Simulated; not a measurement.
# Sb5Mo: from a guess to a relaxed structure, part 3 of 3

The task: take a trial cell of Sb5Mo to zero force and stress.

DFT PBE, scalar-relativistic, plane waves, PAW.

**4. Spin check on a coarse mesh**

File input.yaml:

```yaml
crystal:
  lattice:
    - [3.3649960777, 0.0, 0.0]
    - [-1.6824980388, 2.9141720869, 0.0]
    - [0.0, 0.0, 15.5010707315]
  atoms:
    - { symbol: Sb, position: [0.6666666667, 0.3333333333, 0.8712017497] }
    - { symbol: Sb, position: [0.0, 0.0, 0.6706945265] }
    - { symbol: Sb, position: [0.6666666667, 0.3333333333, 0.5] }
    - { symbol: Sb, position: [0.0, 0.0, 0.3293054735] }
    - { symbol: Sb, position: [0.6666666667, 0.3333333333, 0.1287982503] }
    - { symbol: Mo, position: [0.0, 0.0, 0.0], spin: 1.0 }
basis:
  ecutwfc: 420
kpoints:
  mp_grid: { grid: [6, 6, 1] }
hamiltonian:
  xc: pbe
scf:
  occupations: { method: gaussian, width: 0.1 }
  lower_state_search: "off"
output:
  forces: true
  stress: true
  eigenvalues: true
  populations: true
magnetization:
  spin_polarized: true
```

Command:

```bash
> dft run input.yaml --threads 1 --pin off --max-ram 2560MiB --backend cpu --events-out ev --progress --plain --runs-dir out
```

What it wrote (excerpt; [...] marks lines left out):

```text
[...]
SCF converged after 18 iterations
Magnetization: 0.0001 μB (44.5000 up, 44.5000 down)
Absolute magnetization: 0.0001 μB (∫|ρ↑−ρ↓|, with the PAW one-centre terms)
Spin contamination: 0.0000 ħ² per cell (⟨S²⟩ above its minimum at these occupations)
[...]
        0.000000       0.000000       0.163445
  P = ⅓ Tr σ = -0.0331 GPa (-0.331 kbar)
--- Band table (eV; the first three rows and the last of 14) ---
[...]
--- Löwdin populations: 6 sites ---
  site symbol       q [e]    m [muB]
     0     Sb     14.8853     0.0000
     1     Sb     14.9483     0.0000
     2     Sb     14.8637     0.0000
     3     Sb     14.9483     0.0000
     4     Sb     14.8853     0.0000
     5     Mo     14.1058     0.0000
  spilling = 0.004082 (of n_electrons = 89.000000)
```

It took 13 s on 1 thread of Intel Xeon Platinum 8488C (Sapphire Rapids), shared host; peak memory 0.49 GiB.

By site:

```tsv
atom	Löwdin electrons
Sb1	14.89
Sb2	14.95
Sb3	14.86
Sb4	14.95
Sb5	14.89
Mo6	14.11
```

The Löwdin counts miss 0.36 of the 89 electrons, which the atomic orbitals do not span, so they are no charges.

The same cell is solved with trial moments on Mo. The largest site moment that stays is 0.00 μB and the cell's total 0.00 μB. The workflow keeps spin only above 0.25 μB on a site, so the next run goes without spin.

**5. Full relaxation**

The end of the coarse run is made exact in the group found at a tolerance of 0.06 Å and reduced to its primitive cell.

input.yaml, as its differences from that of step 4:

```diff
@@ -11,3 +11,3 @@
     - { symbol: Sb, position: [0.6666666667, 0.3333333333, 0.1287982503] }
-    - { symbol: Mo, position: [0.0, 0.0, 0.0], spin: 1.0 }
+    - { symbol: Mo, position: [0.0, 0.0, 0.0] }
 basis:
@@ -15,3 +15,3 @@
 kpoints:
-  mp_grid: { grid: [6, 6, 1] }
+  mp_grid: { grid: [12, 12, 4] }
 hamiltonian:
@@ -20,3 +20,2 @@
   occupations: { method: gaussian, width: 0.1 }
-  lower_state_search: "off"
 output:
@@ -25,4 +24,6 @@
   eigenvalues: true
-  populations: true
-magnetization:
-  spin_polarized: true
+relax:
+  adjacent_minimum: "off"
+  f_tol: 0.01
+  max_steps: 80
+  cell: { stress_tol: 0.05 }
```

Command:

```bash
> dft run input.yaml --threads 1 --pin off --max-ram 2560MiB --backend cpu --events-out ev --progress --plain --runs-dir out
```

What it wrote:

```text
Warning: RAYON_NUM_THREADS=1 ignored (pool sized by the plan → 1); use --threads N
[... 9 set-up lines as earlier in the session ...]
Crystal: 6 atoms, lattice volume = 152.006 Å³
Basis set: ecut = 420 eV, 2991 PW (Γ), exchange–correlation on 48×48×216 points (8 copies of the dense FFT grid, shifted against one another)
Bands: 54, of which v1, the nominal top of the filled ones, is band 45 counted from 1 (44 counted from 0)
[... 1 set-up line as earlier in the session ...]
Space group: P-6m2 (ITA 187), of the structure as read, at distance tolerance 5.3e-5 Å
k-points: 57 of 576 (time reversal used)
[... 8 set-up lines as earlier in the session ...]
SCF iter   1: F=—  HF=-37376.897892 eV  |F-HF|=—  |Δ(HF+E_count)|=         —  Δρ=5.46e-3  dr2=9.84e-2  ethr=1.77e-3  ⟨swp⟩=8.1  Hψ=12363  notcnv=0
preconditioner: auto → Kerker (q_TF=auto, 2.495 Å⁻¹)  [metal: Δε(μ)=0.016 eV  Ē_g=6.974 eV  σ=0.100 eV  W_gap=0.09  n_scr=54 (ndim 8)  ℏωp=16.8 eV  f_vac=0.000  D(μ)=3.66/eV (n_scr^D=10)]
SCF iter   2: F=—  HF=-37376.889629 eV  |F-HF|=—  |Δ(HF+E_count)|=   8.26e-3  Δρ=2.73e-3  dr2=4.50e-2  ethr=1.11e-4  ⟨swp⟩=1.3  Hψ=3613  notcnv=0
SCF iter   3: F=—  HF=-37376.885728 eV  |F-HF|=—  |Δ(HF+E_count)|=   3.90e-3  Δρ=5.36e-4  dr2=4.39e-3  ethr=5.05e-5  ⟨swp⟩=2.0  Hψ=3178  notcnv=0
SCF iter   4: F=—  HF=-37376.885492 eV  |F-HF|=—  |Δ(HF+E_count)|=   2.36e-4  Δρ=1.59e-4  dr2=1.17e-4  ethr=4.93e-6  ⟨swp⟩=1.4  Hψ=2986  notcnv=0
SCF iter   5: F=—  HF=-37376.885490 eV  |F-HF|=—  |Δ(HF+E_count)|=   2.17e-6  Δρ=6.99e-5  dr2=1.37e-5  ethr=1.32e-7  ⟨swp⟩=3.0  Hψ=5436  notcnv=0
SCF iter   6: F=—  HF=-37376.885498 eV  |F-HF|=—  |Δ(HF+E_count)|=   8.52e-6  Δρ=2.01e-5  dr2=1.73e-6  ethr=1.54e-8  ⟨swp⟩=2.0  Hψ=3654  notcnv=0
SCF iter   7: F=—  HF=-37376.885498 eV  |F-HF|=—  |Δ(HF+E_count)|=   1.36e-7  Δρ=6.27e-6  dr2=1.02e-7  ethr=1.94e-9  ⟨swp⟩=2.0  Hψ=3719  notcnv=0
SCF iter   8: F=-37376.885498 eV  HF=-37376.885498 eV  |F-HF|=9.28e-9  |Δ(HF+E_count)|=   4.35e-9  Δρ=1.88e-6  dr2=1.30e-8  ethr=1.12e-10  ⟨swp⟩=9.1  Hψ=11485  notcnv=0
SCF 1 converged in 8 iterations: F = -37376.885498 eV  dr2 = 1.30e-8
relax step   1: F+E_penalty+E_count = -37376.88549834 eV  Δ(F+E_penalty+E_count) = +0.000e0 eV  max|allowed force component| = 1.304e-1 eV/Å  Δτ_max = 0.0000 Å  P = +0.203 GPa  Ω = 152.006 Å³  (8 SCF iters, dr2 threshold 1.00e-7 eV, accepted)
Crystal: 6 atoms, lattice volume = 153.499 Å³
Basis set: ecut = 420 eV, 2993 PW (Γ), exchange–correlation on 48×48×216 points (8 copies of the dense FFT grid, shifted against one another)
[... 2 set-up lines as earlier in the session ...]
iter 1 solved again at ethr=1.70e-5 eV; its pass at ethr=3.10e-3 eV (dr2=1.51e-2 eV) is discarded
SCF iter   1: F=—  HF=-37376.895297 eV  |F-HF|=—  |Δ(HF+E_count)|=         —  Δρ=1.67e-3  dr2=1.45e-2  ethr=1.70e-5  ⟨swp⟩=1.1  Hψ=13724  notcnv=0
preconditioner: auto → Kerker (q_TF=auto, 2.491 Å⁻¹)  [metal: Δε(μ)=0.017 eV  Ē_g=6.967 eV  σ=0.100 eV  W_gap=0.10  n_scr=54 (ndim 8)  ℏωp=16.7 eV  f_vac=0.000  D(μ)=3.93/eV (n_scr^D=16)]
SCF iter   2: F=—  HF=-37376.894759 eV  |F-HF|=—  |Δ(HF+E_count)|=   5.38e-4  Δρ=9.60e-4  dr2=4.61e-3  ethr=1.63e-5  ⟨swp⟩=1.0  Hψ=3078  notcnv=0
SCF iter   3: F=—  HF=-37376.894490 eV  |F-HF|=—  |Δ(HF+E_count)|=   2.69e-4  Δρ=1.07e-4  dr2=6.86e-5  ethr=5.18e-6  ⟨swp⟩=1.1  Hψ=3086  notcnv=0
SCF iter   4: F=—  HF=-37376.894506 eV  |F-HF|=—  |Δ(HF+E_count)|=   1.59e-5  Δρ=2.78e-5  dr2=6.16e-6  ethr=7.70e-8  ⟨swp⟩=2.0  Hψ=3476  notcnv=0
SCF iter   5: F=—  HF=-37376.894505 eV  |F-HF|=—  |Δ(HF+E_count)|=   3.77e-7  Δρ=9.75e-6  dr2=6.94e-7  ethr=6.92e-9  ⟨swp⟩=1.8  Hψ=3253  notcnv=0
SCF iter   6: F=-37376.894505 eV  HF=-37376.894505 eV  |F-HF|=2.67e-8  |Δ(HF+E_count)|=   4.85e-8  Δρ=3.34e-6  dr2=4.56e-8  ethr=6.74e-10  ⟨swp⟩=5.2  Hψ=10779  notcnv=0
SCF 2 converged in 6 iterations: F = -37376.894505 eV  dr2 = 4.56e-8
relax step   2: F+E_penalty+E_count = -37376.89450525 eV  Δ(F+E_penalty+E_count) = -9.007e-3 eV  max|allowed force component| = 6.644e-2 eV/Å  Δτ_max = 0.0348 Å  P = +0.234 GPa  Ω = 153.499 Å³  energy of the carried Pulay correction = -3.690e-4 eV  (6 SCF iters, dr2 threshold 6.00e-7 eV, accepted)
Crystal: 6 atoms, lattice volume = 153.956 Å³
iter 1 solved again at ethr=3.89e-5 eV; its pass at ethr=3.10e-3 eV (dr2=3.46e-2 eV) is discarded
SCF iter   1: F=—  HF=-37376.897996 eV  |F-HF|=—  |Δ(HF+E_count)|=         —  Δρ=1.14e-3  dr2=3.43e-2  ethr=3.89e-5  ⟨swp⟩=2.7  Hψ=13602  notcnv=0
preconditioner: auto → Kerker (q_TF=auto, 2.490 Å⁻¹)  [metal: Δε(μ)=0.029 eV  Ē_g=6.964 eV  σ=0.100 eV  W_gap=0.16  n_scr=54 (ndim 8)  ℏωp=16.7 eV  f_vac=0.000  D(μ)=3.96/eV (n_scr^D=16)]
SCF iter   2: F=—  HF=-37376.897492 eV  |F-HF|=—  |Δ(HF+E_count)|=   5.04e-4  Δρ=6.04e-4  dr2=1.18e-2  ethr=3.86e-5  ⟨swp⟩=1.0  Hψ=3078  notcnv=0
SCF iter   3: F=—  HF=-37376.897227 eV  |F-HF|=—  |Δ(HF+E_count)|=   2.65e-4  Δρ=8.24e-5  dr2=1.28e-4  ethr=1.33e-5  ⟨swp⟩=1.0  Hψ=3078  notcnv=0
SCF iter   4: F=—  HF=-37376.897221 eV  |F-HF|=—  |Δ(HF+E_count)|=   6.49e-6  Δρ=2.81e-5  dr2=4.28e-6  ethr=1.44e-7  ⟨swp⟩=1.4  Hψ=3142  notcnv=0
iter 5 did not close the SCF: its close was put off for the readings that it lacked (scf_convergence_deferred on its scf_iter line)
SCF iter   5: F=-37376.897220 eV  HF=-37376.897220 eV  |F-HF|=2.66e-7  |Δ(HF+E_count)|=   5.66e-7  Δρ=9.78e-6  dr2=3.91e-7  ethr=4.81e-9  ⟨swp⟩=2.1  Hψ=5332  notcnv=0
SCF iter   6: F=-37376.897220 eV  HF=-37376.897220 eV  |F-HF|=7.89e-9  |Δ(HF+E_count)|=   1.31e-8  Δρ=2.82e-6  dr2=2.09e-8  ethr=4.40e-10  ⟨swp⟩=3.4  Hψ=10156  notcnv=0
SCF 3 converged in 6 iterations: F = -37376.897220 eV  dr2 = 2.09e-8
relax step   3: F+E_penalty+E_count = -37376.89722023 eV  Δ(F+E_penalty+E_count) = -2.715e-3 eV  max|allowed force component| = 2.000e-2 eV/Å  Δτ_max = 0.0223 Å  P = +0.135 GPa  Ω = 153.956 Å³  energy of the carried Pulay correction = -4.811e-4 eV  (6 SCF iters, dr2 threshold 6.00e-7 eV, accepted)
[... 12 lines left out ...]
relax step   4: F+E_penalty+E_count = -37376.89677009 eV  Δ(F+E_penalty+E_count) = +4.501e-4 eV  max|allowed force component| = 3.580e-2 eV/Å  Δτ_max = 0.0089 Å  P = -0.197 GPa  Ω = 154.887 Å³  energy of the carried Pulay correction = -7.089e-4 eV  (6 SCF iters, dr2 threshold 2.10e-7 eV, rejected (line search))
[... 14 lines left out ...]
relax step   5: F+E_penalty+E_count = -37376.89763468 eV  Δ(F+E_penalty+E_count) = -4.145e-4 eV  max|allowed force component| = 2.373e-3 eV/Å  Δτ_max = 0.0033 Å  P = +0.024 GPa  Ω = 154.303 Å³  energy of the carried Pulay correction = -5.663e-4 eV  (9 SCF iters, accepted)
[... 12 lines left out ...]
relax step   6: F+E_penalty+E_count = -37376.89764788 eV  Δ(F+E_penalty+E_count) = -1.320e-5 eV  max|allowed force component| = 2.048e-4 eV/Å  Δτ_max = 0.0026 Å  P = +0.006 GPa  Ω = 154.439 Å³  energy of the carried Pulay correction = -5.995e-4 eV  (6 SCF iters, dr2 threshold 8.85e-9 eV, accepted)
[... 1 set-up line as earlier in the session ...]
iter 1 solved again at ethr=1.91e-7 eV; its pass at ethr=3.10e-3 eV (dr2=1.70e-4 eV) is discarded
SCF iter   1: F=—  HF=-37376.898175 eV  |F-HF|=—  |Δ(HF+E_count)|=         —  Δρ=4.20e-5  dr2=1.23e-7  ethr=1.91e-7  ⟨swp⟩=3.0  Hψ=19482  notcnv=0
preconditioner: auto → Kerker (q_TF=auto, 2.489 Å⁻¹)  [metal: Δε(μ)=0.034 eV  Ē_g=6.954 eV  σ=0.100 eV  W_gap=0.19  n_scr=54 (ndim 8)  ℏωp=16.6 eV  f_vac=0.000  D(μ)=4.26/eV (n_scr^D=28)]
SCF iter   2: F=—  HF=-37376.898197 eV  |F-HF|=—  |Δ(HF+E_count)|=   2.21e-5  Δρ=2.15e-5  dr2=3.43e-8  ethr=1.39e-10  ⟨swp⟩=2.4  Hψ=5657  notcnv=0
SCF iter   3: F=—  HF=-37376.898201 eV  |F-HF|=—  |Δ(HF+E_count)|=   3.95e-6  Δρ=7.97e-7  dr2=7.96e-10  ethr=3.85e-11  ⟨swp⟩=2.0  Hψ=5580  notcnv=0
SCF iter   4: F=—  HF=-37376.898201 eV  |F-HF|=—  |Δ(HF+E_count)|=   2.63e-9  Δρ=1.63e-7  dr2=6.59e-11  ethr=1.00e-12  ⟨swp⟩=1.8  Hψ=4814  notcnv=0
iter 5 did not close the SCF: its close was put off for the readings that it lacked (scf_convergence_deferred on its scf_iter line)
SCF iter   5: F=-37376.898201 eV  HF=-37376.898201 eV  |F-HF|=7.28e-12  |Δ(HF+E_count)|=    0.00e0  Δρ=5.52e-8  dr2=8.55e-12  ethr=1.00e-12  ⟨swp⟩=1.0  Hψ=3078  notcnv=0
iter 6 did not close the SCF: its close was put off for the readings that it lacked (scf_convergence_deferred on its scf_iter line)
SCF iter   6: F=-37376.898201 eV  HF=-37376.898201 eV  |F-HF|=0.00e0  |Δ(HF+E_count)|=  7.28e-12  Δρ=1.66e-8  dr2=8.03e-13  ethr=1.00e-12  ⟨swp⟩=1.0  Hψ=3078  notcnv=0
iter 7 did not close the SCF: its close was put off for the readings that it lacked (scf_convergence_deferred on its scf_iter line)
SCF iter   7: F=-37376.898201 eV  HF=-37376.898201 eV  |F-HF|=7.28e-12  |Δ(HF+E_count)|=  7.28e-12  Δρ=4.06e-9  dr2=4.14e-14  ethr=1.00e-12  ⟨swp⟩=1.0  Hψ=3078  notcnv=0
iter 8 did not close the SCF: its close was put off for the readings that it lacked (scf_convergence_deferred on its scf_iter line)
SCF iter   8: F=-37376.898201 eV  HF=-37376.898201 eV  |F-HF|=7.28e-12  |Δ(HF+E_count)|=  7.28e-12  Δρ=1.16e-9  dr2=3.36e-15  ethr=1.00e-12  ⟨swp⟩=1.0  Hψ=3078  notcnv=0
SCF iter   9: F=-37376.898201 eV  HF=-37376.898201 eV  |F-HF|=0.00e0  |Δ(HF+E_count)|=    0.00e0  Δρ=4.34e-10  dr2=9.66e-16  ethr=1.00e-12  ⟨swp⟩=1.3  Hψ=6487  notcnv=0
SCF 7 converged in 9 iterations: F = -37376.898201 eV  dr2 = 9.66e-16
relax step   7: F+E_penalty+E_count = -37376.89820137 eV  Δ(F+E_penalty+E_count) = -5.535e-4 eV  max|allowed force component| = 1.151e-4 eV/Å  Δτ_max = 0.0000 Å  P = +0.004 GPa  Ω = 154.439 Å³  stress off target by 5.70e-3 GPa  SCF on the basis re-selected at this cell (its energy is not comparable with the rows above)  (9 SCF iters)
basis re-selected at this cell: Δ(F+E_penalty+E_count) = -5.535e-4 eV, ΔP = -0.002 GPa vs the last step (what re-selecting the basis moved, of the pressure what is left beyond the Pulay correction that the steps carried, after the strain that the cell walked since its last selection, with what the two solves' SCF thresholds leave and, on support functions, any second-order correction that the steps lacked; it is no measure of the basis error at this ecutwfc). This SCF's stress stands 5.70e-3 GPa from its target on what of the cell is left free (relax.cell.stress_tol is 5.00e-2 GPa) and its largest allowed force component is 1.15e-4 eV/Å (relax.f_tol is 1.00e-2 eV/Å): within both
SCF converged after 9 iterations
Free energy (F): -37376.898201 eV
Harris-Foulkes:  -37376.898201 eV  (|F-HF|=0.00e0)
Internal energy: -37376.876879 eV  (E = F + TS)
E sigma→0 (E₀):  -37376.887540 eV
Entropy (-TS):   -0.021322 eV (-3.554 meV/atom)
Fermi energy:    11.914252 eV
--- Per-component energies (eV) ---
  E_band       = -858.931359
  E_kinetic    = 1475.058150
  E_local      = -9091.984388  (includes V_loc(G=0)·N_el)
  E_nonlocal   = 1954.048735
  E_hartree    = 4063.720767
  E_xc         = -875.557062
  E_vxc        = -710.048234  (∫ρ·V_xc dr)
  E_paw        = -26076.790291  (= ΣΔE_a)
  E_vpaw       = -2613.447192  (= ΣTr[D̂ρ^β])
  E_aug_tail   = 0.000036  (compensation charges beyond the density's cutoff)
  E_ewald      = -8825.372827
  E_smearing   = -0.021322  (= −TS)
  E_closure    = 0.000000  (closes the sum)
  Σ components = -37376.898201   (vs F -37376.898201, Δ=0.00e0)
--- Forces (eV/Å), atoms counted from 1 ---
  atom   1  Sb    -0.00000000     0.00000000    -0.00011512
  atom   2  Sb     0.00000000    -0.00000000    -0.00001187
  atom   3  Sb    -0.00000000    -0.00000000     0.00000000
  atom   4  Sb     0.00000000    -0.00000000     0.00001187
  atom   5  Sb    -0.00000000     0.00000000     0.00011512
  atom   6  Mo     0.00000000    -0.00000000     0.00000000
  max |Σ_I F_I| component: 7.86e-17 eV/Å
--- Stress (GPa, compression-positive) ---
        0.005705      -0.000000       0.000000
       -0.000000       0.005705       0.000000
        0.000000       0.000000       0.000622
  P = ⅓ Tr σ = 0.0040 GPa (0.040 kbar)
--- Band table (eV; the first three rows and the last of 57) ---
  k-point 0: bands = ["-48.6767", "-22.7343", "-22.7343", "-22.7336", "-17.4084", "-17.3895", "-17.3895", "-17.3642", "-17.3642", "-17.2465", "-17.2465", "-17.2438", "-17.2438", "-17.2294", "-17.2291", "-17.1902", "-17.1902", "-17.1880", "-17.1880", "-16.8310", "-16.8310", "-16.8271", "-16.8271", "-16.7165", "-16.7091", "-16.7080", "-16.7080", "-16.7051", "-16.7051", "-0.8344", "0.3102", "0.3485", "1.2904", "2.3111", "6.9728", "7.0847", "10.1259", "10.5550", "10.9957", "10.9957", "11.9694", "11.9694", "12.2913", "15.6262", "15.6262", "15.6759", "16.4936", "16.4936", "17.0343", "17.0343", "17.2229", "17.2229", "17.4220", "17.4220"]
  k-point 1: bands = ["-48.6767", "-22.7343", "-22.7343", "-22.7336", "-17.4084", "-17.3895", "-17.3895", "-17.3642", "-17.3642", "-17.2466", "-17.2466", "-17.2438", "-17.2438", "-17.2294", "-17.2291", "-17.1902", "-17.1902", "-17.1880", "-17.1880", "-16.8310", "-16.8310", "-16.8271", "-16.8271", "-16.7165", "-16.7091", "-16.7080", "-16.7080", "-16.7051", "-16.7051", "-0.8321", "0.1689", "0.5600", "1.1734", "2.3694", "6.5600", "7.6688", "9.5521", "10.9272", "10.9957", "10.9957", "11.9694", "11.9694", "12.3989", "15.4768", "15.6266", "15.6266", "16.4922", "16.4922", "17.0250", "17.0250", "17.2462", "17.2462", "17.4092", "17.4092"]
  k-point 2: bands = ["-48.6767", "-22.7343", "-22.7343", "-22.7336", "-17.4084", "-17.3895", "-17.3895", "-17.3642", "-17.3642", "-17.2466", "-17.2466", "-17.2438", "-17.2438", "-17.2294", "-17.2291", "-17.1902", "-17.1902", "-17.1880", "-17.1880", "-16.8310", "-16.8310", "-16.8271", "-16.8271", "-16.7165", "-16.7091", "-16.7080", "-16.7080", "-16.7051", "-16.7051", "-0.8296", "0.1120", "0.7441", "1.0049", "2.4226", "6.3876", "8.1408", "9.0409", "10.9957", "10.9957", "11.0993", "11.9694", "11.9694", "12.5269", "15.2774", "15.6269", "15.6269", "16.4909", "16.4909", "17.0170", "17.0170", "17.2720", "17.2720", "17.3926", "17.3926"]
  k-point 56: bands = ["-48.6578", "-22.8721", "-22.8652", "-22.7066", "-17.3903", "-17.3860", "-17.3746", "-17.3546", "-17.3515", "-17.2143", "-17.2130", "-17.2101", "-17.2100", "-17.2099", "-17.2097", "-17.2044", "-17.2015", "-17.1831", "-17.1795", "-16.7948", "-16.7919", "-16.7917", "-16.7867", "-16.7317", "-16.7294", "-16.7196", "-16.7135", "-16.6665", "-16.6637", "3.7809", "4.0122", "4.0186", "4.0304", "4.2908", "7.6226", "7.9017", "7.9090", "8.0103", "8.3508", "8.3570", "9.0818", "9.3422", "9.4500", "9.8885", "10.4532", "10.9799", "11.6736", "11.9553", "13.1943", "13.3753", "13.8190", "14.2067", "15.1154", "16.1247"]
--- Relaxed structure (6 steps of the walk, 5 accepted, 1 SCFs on fresh bases) ---
  F+E_penalty+E_count = -37376.89820137 eV   max|allowed force component| = 1.151e-4 eV/Å   (the final SCF, on the basis selected at the relaxed cell)
  cell:  # Å, volume = 154.4388 Å³
    - [3.3659415680156806, -2.8875557754954037e-11, 0.0]
    - [-1.6829707839828332, 2.914990905570044, 0.0]
    - [0.0, 0.0, 15.740287707919194]
  atoms:
    - { symbol: Sb, position: [0.6666666666666665, 0.33333333333333326, 0.8732249703824647] }
    - { symbol: Sb, position: [-2.775557561562891e-17, 2.5040163550982746e-33, 0.6666276515730087] }
    - { symbol: Sb, position: [0.6666666666666665, 0.33333333333333326, 0.49999999999999983] }
    - { symbol: Sb, position: [-2.7755575615628914e-17, 2.283721661164742e-33, 0.33337234842699104] }
    - { symbol: Sb, position: [0.6666666666666665, 0.33333333333333326, 0.12677502961753492] }
    - { symbol: Mo, position: [-2.7755575615628914e-17, -1.2409934428479765e-33, 6.994369558499451e-21] }
```

It took 3.1 min on 1 thread of Intel Xeon Platinum 8488C (Sapphire Rapids), shared host; peak memory 0.7 GiB.

Step by step:

| step | E - E(step 1) (eV/cell) | largest force component (eV/Å) | pressure (GPa) | volume (Å³) |
| --- | --- | --- | --- | --- |
| 1 | 0.0000 | 0.1304 | 0.20 | 152.01 |
| 2 | -0.0090 | 0.0664 | 0.23 | 153.50 |
| 3 | -0.0117 | 0.0200 | 0.13 | 153.96 |
| 4 | -0.0113 | 0.0358 | -0.20 | 154.89 |
| 5 | -0.0121 | 0.0024 | 0.02 | 154.30 |
| 6 | -0.0121 | 0.0002 | 0.01 | 154.44 |
| 7 | -0.0127 | 0.0001 | 0.00 | 154.44 |

Step 1 is the start. Step 7 repeats the geometry before it on a plane-wave basis chosen anew for that cell, so its energy need not be comparable with the rows above. Step 4 was tried and not accepted.

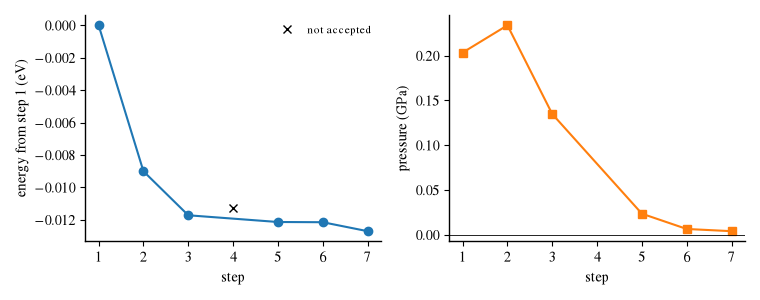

Energy and pressure along the relaxation.

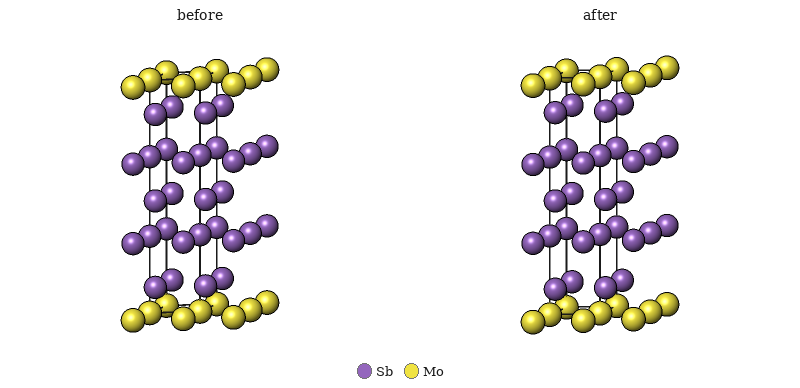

The structure before (left) and after (right) the relaxation, drawn at the same scale.

|  | before | after | change |
| --- | --- | --- | --- |
| a (Å) | 3.365 | 3.366 | 0.0 % |
| b (Å) | 3.365 | 3.366 | 0.0 % |
| c (Å) | 15.501 | 15.740 | +1.5 % |
| volume (Å³/atom) | 25.33 | 25.74 | +1.6 % |
| shortest distance (Å) | 2.786 | 2.785 | 0.0 % |
| space group (0.01 Å) | P-6m2 | P-6m2 | same |

The run keeps the 12 symmetry operations of the start, so it could not have lowered the symmetry.

**6. Results**

What follows sums up all 3 parts. Changes of volume or cell count from the first structure of part 1.

```
                              quantity                                                                        value
symmetry at the end (tolerance 0.05 Å)                                                  space group P-6m2 (No. 187)
                     conventional cell  a = 3.366 Å, b = 3.366 Å, c = 15.740 Å, α = 90.00°, β = 90.00°, γ = 120.00°
                                volume                                                                25.74 Å³/atom
              energy over the elements                                                                +0.26 eV/atom
                       gap on the mesh                                                                 none (metal)
```

In words: The space group P-6m2 (No. 187) is kept, and the volume per atom shrinks by 2.1 % from the first guess. With a positive formation energy it can't be a ground state. No finished test with a distortion of lower symmetry is shown, so the end may be a saddle point. The runs treat Sb without spin-orbit coupling. Other magnetic orders were not searched.
